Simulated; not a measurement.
**LiTi$_{8}$O$_{16}$ (cell charge +1, with a compensating background) (cell with a defect): density, localisation and related maps**

The calculation's input:

```
crystal:
  lattice:
    - [4.6432750182, -4.6432750182, 0.0]
    - [4.6432750182, 4.6432750182, 0.0]
    - [-4.6432750182, 0.0, 5.9277640358]
  atoms:
    - { symbol: Ti, position: [1.0, 0.0, 0.0] }
    - { symbol: Ti, position: [0.25, 0.25, 0.5] }
    - { symbol: Ti, position: [0.5, 0.5, 0.0] }
    - { symbol: Ti, position: [0.75, 0.75, 0.5] }
    - { symbol: Ti, position: [0.125, 0.625, 0.25] }
    - { symbol: Ti, position: [0.375, 0.875, 0.75] }
    - { symbol: Ti, position: [0.625, 0.125, 0.25] }
    - { symbol: Ti, position: [0.875, 0.375, 0.75] }
    - { symbol: O, position: [0.0, 0.3051282516, 0.0] }
    - { symbol: O, position: [0.25, 0.5551282516, 0.5] }
    - { symbol: O, position: [0.5, 0.8051282516, 0.0] }
    - { symbol: O, position: [0.75, 0.0551282516, 0.5] }
    - { symbol: O, position: [0.8198717484, 0.625, 0.25] }
    - { symbol: O, position: [0.0698717484, 0.875, 0.75] }
    - { symbol: O, position: [0.3198717484, 0.125, 0.25] }
    - { symbol: O, position: [0.5698717484, 0.375, 0.75] }
    - { symbol: O, position: [0.0, 0.6948717484, 0.0] }
    - { symbol: O, position: [0.25, 0.9448717484, 0.5] }
    - { symbol: O, position: [0.5, 0.1948717484, 0.0] }
    - { symbol: O, position: [0.75, 0.4448717484, 0.5] }
    - { symbol: O, position: [0.4301282516, 0.625, 0.25] }
    - { symbol: O, position: [0.6801282516, 0.875, 0.75] }
    - { symbol: O, position: [0.9301282516, 0.125, 0.25] }
    - { symbol: O, position: [0.1801282516, 0.375, 0.75] }
    - { symbol: Li, position: [0.8113087916, 0.3079079592, 0.1269732006] }
total_charge: 1
basis:
  ecutwfc: 420
  xc_grid: 2
kpoints:
  mp_grid: { grid: [3, 3, 3], shift: [0.0, 0.0, 0.0] }
hamiltonian:
  xc: pbe
scf:
  occupations: { method: gaussian, width: 0.02 }
output:
  forces: true
  stress: false
  eigenvalues: true
  write_density: true
  write_potential: true
  elf: true
  volumetric_format: npy
relax:
  adjacent_minimum: "off"
  f_tol: 0.02
  max_steps: 60
```

Run with:

```sh
dft run input.yaml --threads 4 --pin off --max-ram 10240MiB --backend cpu --events-out ev --progress --plain --runs-dir out
```

The fields are those of the relaxed geometry.

Computed without spin polarisation.

Level of theory: DFT PBE, scalar-relativistic, plane waves, PAW.

The density is the valence pseudo-density of a PAW calculation; it isn't the true density close to the nuclei.

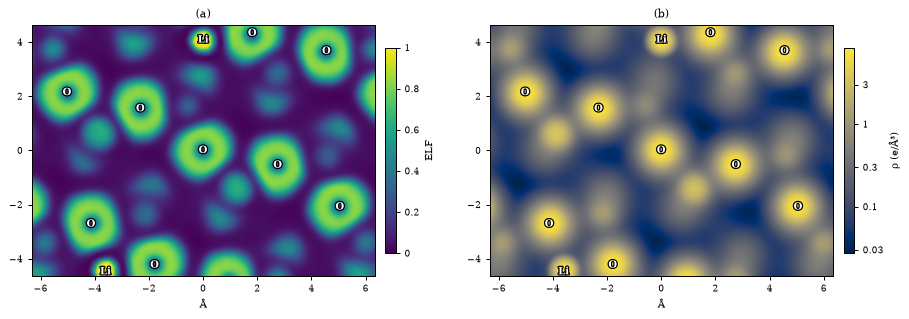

Figure 1. (a) electron localisation function; (b) valence charge density (pseudo) on the (111) plane of the calculation cell.

Question: Describe what can be read from this map.

Answer: The plane passes through O and Li nuclei.
Atoms just off the plane (Ti, 0.6 Å away) can leave unmarked features too.
Li–O (1.84 Å): the density is about 0.49 e/Å³ at the midpoint; the ELF peaks at about 0.85 in the valence shell of O, 0.7 Å from its nucleus, and falls to about 0.05 next to Li (a closed-shell, largely ionic contact).
Between the atoms the lowest density in this plane is 0.03 e/Å³.
The features right at Li lie inside the PAW spheres, where the map follows smoothed inner orbitals and isn't to be read closely.

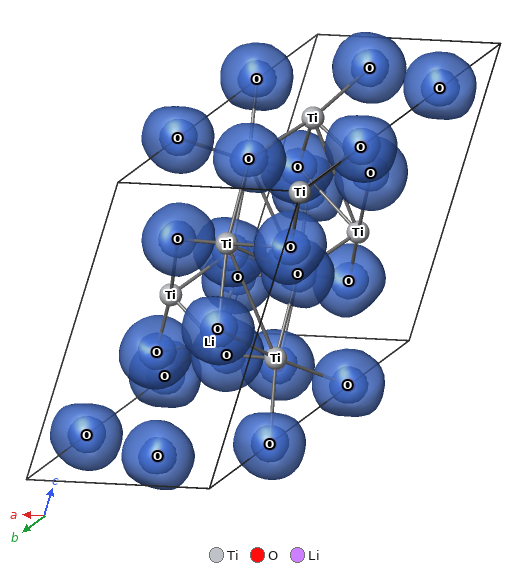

Figure 2. Isosurface of the ELF at 0.75 (blue), seen at an oblique angle. Only the valence region is drawn (cores and ρ < 0.01 e/Å³ removed). Sticks mark near contacts.

Question: Describe the localisation domains.

Answer: The ELF exceeds this value in 16 regions wrapped around O (the valence shell of each), counted in one cell of 25 atoms. Regions shared between cells count once. Profiles from the grid: Ti–O (1.84 Å): the ELF peaks at about 0.80 in the valence shell of O, 0.6 Å from its nucleus, and is about 0.25 at the midpoint (no shared electron pair shows on this line).

Question: Does the calculation give a band gap?

Answer: It is gapped, with a Kohn–Sham gap of 2.1 eV on the k-point mesh (the band edges may lie off the mesh, which would make the gap smaller).

Time and hardware: the PBE relaxation behind this (25 atoms in its input) needed 3.6 min (wall time) on 4 threads of Arm Neoverse V1, with a peak memory of 1.1 GiB. The host was shared, and the program was a development build.
